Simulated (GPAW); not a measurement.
# Cost against accuracy in the optics of KI, part 2 of 2

Settings are changed, step by step, from a base run on KI.

GPAW 26.7.0; DFT, PBE, plane-wave PAW (GPAW data sets), scalar-relativistic, RPA, optical limit.

So far. Step 7 (Scissors of 1.2 eV): ε∞ goes from 2.62 to 2.43 and the main peak goes from 6.31 to 7.50 eV, at about the same cost with the bands' step included (this step alone took 38 s, against 36 s). Step 7 (Scissors of 1.2 eV): The most distinct maxima of the Im ε (base run) lie at 6.28, 7.97 and 9.48 eV, the highest at 6.28 eV. 

**8. Scissors of 1.6 eV (continued)**

The Im ε has structure finer than the step of the table below, so its rows give means over 1 eV, whole bins alone (the curve runs from 0 to 14.0 eV). Peaks (eV: height): base run 6.3: 3.64, 8.0: 2.76, 9.5: 2.81; scissors of 1.6 eV 7.9: 3.67, 9.6: 2.77, 11.1: 2.88.

The runs together. Table of Im ε by photon energy; means over each step:

| photon energy (eV) | base run | scissors of 1.6 eV |
| --- | --- | --- |
| 1 | 0.00919 | 0.00471 |
| 2 | 0.0220 | 0.0104 |
| 3 | 0.0497 | 0.0186 |
| 4 | 0.301 | 0.0337 |
| 5 | 0.987 | 0.0858 |
| 6 | 3.02 | 0.533 |
| 7 | 2.33 | 1.70 |
| 8 | 2.42 | 3.14 |
| 9 | 2.57 | 2.21 |
| 10 | 1.73 | 2.46 |
| 11 | 0.880 | 2.66 |
| 12 | 0.412 | 1.15 |
| 13 | 0.668 | 0.709 |

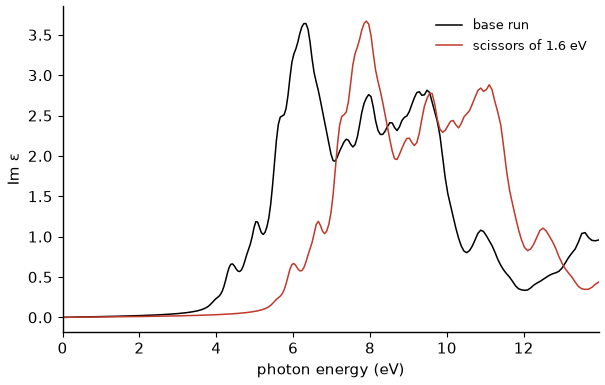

Im ε against photon energy.

ε∞ goes from 2.62 to 2.37 and the main peak goes from 6.31 to 7.90 eV, at about the same cost with the bands' step included (this step alone took 40 s, against 36 s).

**9. Scissors of 2 eV**

Contents of df.py:

```python
from gpaw.response.df import DielectricFunction

df = DielectricFunction('full.gpw', frequencies={'type': 'nonlinear', 'domega0': 0.03, 'omega2': 8},
                        ecut=50,
                        eta=0.15,
                        nbands=72,
                        eshift=2.0,
                        txt='df.txt')
for direction in ['x']:
    df.get_dielectric_function(xc='RPA', direction=direction, filename=f'df_{direction}.csv')
```

Command:

```
OMP_NUM_THREADS=1 python df.py
```

Numbers of over 12 decimals in the logs are rounded to 6 here.

Output:

```text
Using integrator: PointIntegrator
NonLinearFrequencyDescriptor(from 0.000 to 76.487 eV, 515 points)
Nonperiodic BCs:  [False False False]
Using integrator: PointIntegrator
NonLinearFrequencyDescriptor(from 0.000 to 76.487 eV, 515 points)
Nonperiodic BCs:  [False False False]

Calculating chi0 body with:
    Ground state adapter containing:
    Number of spins: 1
    Number of kpoints: 729
    Number of irreducible kpoints: 35
    Number of completely occupied states: 8
    Number of partially occupied states: 8

    Linear response parametrization:
    q_c: [0.0, 0.0, 0.0]
[...]
Calculating chi0 optical extensions with:
    Ground state adapter containing:
    Number of spins: 1
    Number of kpoints: 729
    Number of irreducible kpoints: 35
    Number of completely occupied states: 8
    Number of partially occupied states: 8

    Linear response parametrization:
    Number of frequency points: 515
    Planewave cutoff: 50.0
    Number of bands: 72
    Number of planewaves: 65
    Broadening (eta): 0.15
Integrating chi0 head and wings.

Symmetries of q_c:
    Direct symmetries (Uq -> q): 48
    Indirect symmetries (TUq -> q): 0
In total 48 allowed symmetries.

35 groups of equivalent kpoints. 95.198903% reduction.

Integral kind: spectral function wings
```

Run time: 39 s. Hardware: 1 thread of Arm Neoverse N1, shared host; peak memory 0.32 GiB.

This step gave:

```
electronic dielectric constant ε∞, mean over x, y and z (by symmetry where fewer were run) : 2.326
main peak of Im epsilon, first axis                                                        : 8.306 eV
```

The Im ε has structure finer than the step of the table below, so its rows give means over 1 eV, whole bins alone (the curve runs from 0 to 14.0 eV). Peaks (eV: height): base run 6.3: 3.64, 8.0: 2.76, 9.5: 2.81; scissors of 2 eV 8.3: 3.67, 10.0: 2.78, 11.5: 2.88.

The runs together. The Im ε by photon energy; means over each step:

| photon energy (eV) | base run | scissors of 2 eV |
| --- | --- | --- |
| 1 | 0.00919 | 0.00409 |
| 2 | 0.0220 | 0.00890 |
| 3 | 0.0497 | 0.0156 |
| 4 | 0.301 | 0.0269 |
| 5 | 0.987 | 0.0537 |
| 6 | 3.02 | 0.305 |
| 7 | 2.33 | 0.996 |
| 8 | 2.42 | 3.04 |
| 9 | 2.57 | 2.36 |
| 10 | 1.73 | 2.45 |
| 11 | 0.880 | 2.61 |
| 12 | 0.412 | 1.80 |
| 13 | 0.668 | 0.910 |

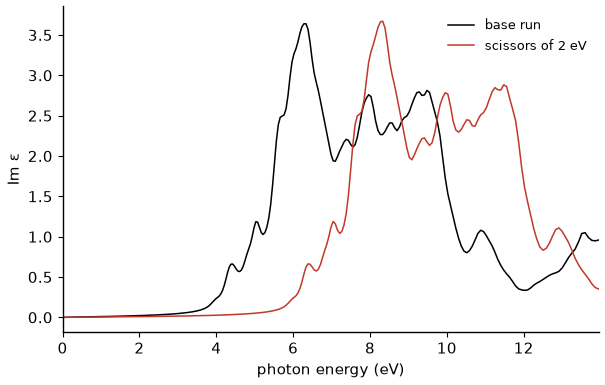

Im ε, plotted against photon energy.

ε∞ goes from 2.62 to 2.33 and the main peak goes from 6.31 to 8.31 eV, at about the same cost with the bands' step included (this step alone took 39 s, against 36 s).

**10. Runs side by side**

Times include the step that made the bands; memory is that of the last step alone.

Times are for 1 thread of Arm Neoverse N1, shared host. The series side by side:

| no. | run | electronic dielectric constant ε∞, mean over x, y and z (by symmetry where fewer were run) | main peak of Im epsilon, first axis (eV) | time | memory (GiB) |
| --- | --- | --- | --- | --- | --- |
| 1 | dielectric function, RPA | 2.616 | 6.308 | 7.2 min | 0.32 |
| 2 | scissors of 0.4 eV | 2.547 | 6.702 | 7.2 min | 0.32 |
| 3 | scissors of 0.8 eV | 2.484 | 7.104 | 7.3 min | 0.32 |
| 4 | scissors of 1.2 eV | 2.427 | 7.503 | 7.2 min | 0.32 |
| 5 | scissors of 1.6 eV | 2.374 | 7.902 | 7.2 min | 0.32 |
| 6 | scissors of 2 eV | 2.326 | 8.306 | 7.2 min | 0.32 |

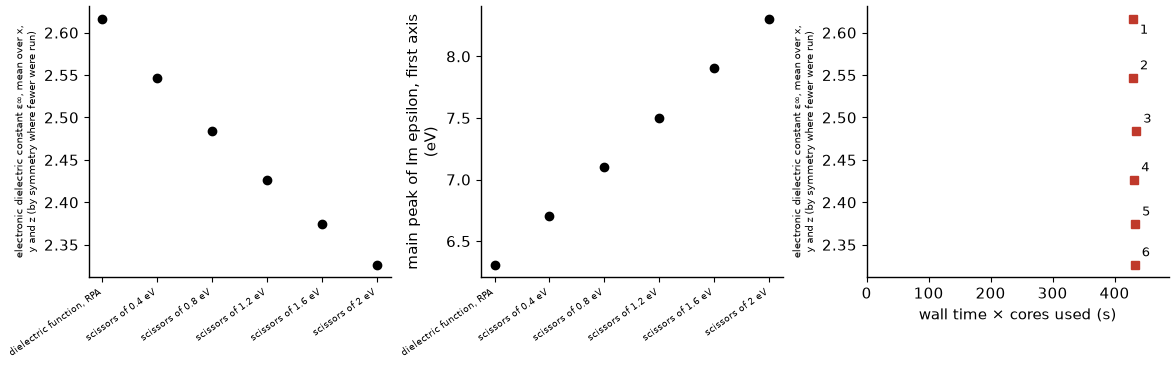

The series as plots; the last panel sets the first result against cost, with the runs numbered as in the table.

**11. What came out**

* electronic dielectric constant ε∞, mean over x, y and z (by symmetry where fewer were run) (RPA): 2.62
* main peak of Im epsilon, first axis: 6.31 eV

What this shows: ε∞ moves most in “scissors of 2 eV” (-11 %), “scissors of 1.6 eV” (-9 %) and “scissors of 1.2 eV” (-7 %). On the mesh the gap is 3.98 eV and the least direct gap 3.98 eV. Across the runs of step 10 the electronic dielectric constant ε∞, mean over x, y and z (by symmetry where fewer were run) runs from 2.33 (scissors of 2 eV) to 2.62 (dielectric function, RPA). Excitons and phonon-assisted transitions are missing; PBE gaps are as a rule too small, which pulls the onset down and ε∞ up. Spin-orbit coupling is left out although heavy atoms are present. The sum runs over mesh points, so small or evenly spaced maxima can still be ripples of the mesh.

[Machine, clock and banner lines and Python warnings are left out of the logs.]

[Logs are printed without paths, hosts, clocks, repeated set-up lines and the standing remarks that a program may print on its own settings, such as how far it seeks lower states.]

[Hosts, paths, dates, database ids (printed as entryN), source tags and the programs' standing remarks are cut or masked in the printed files.]
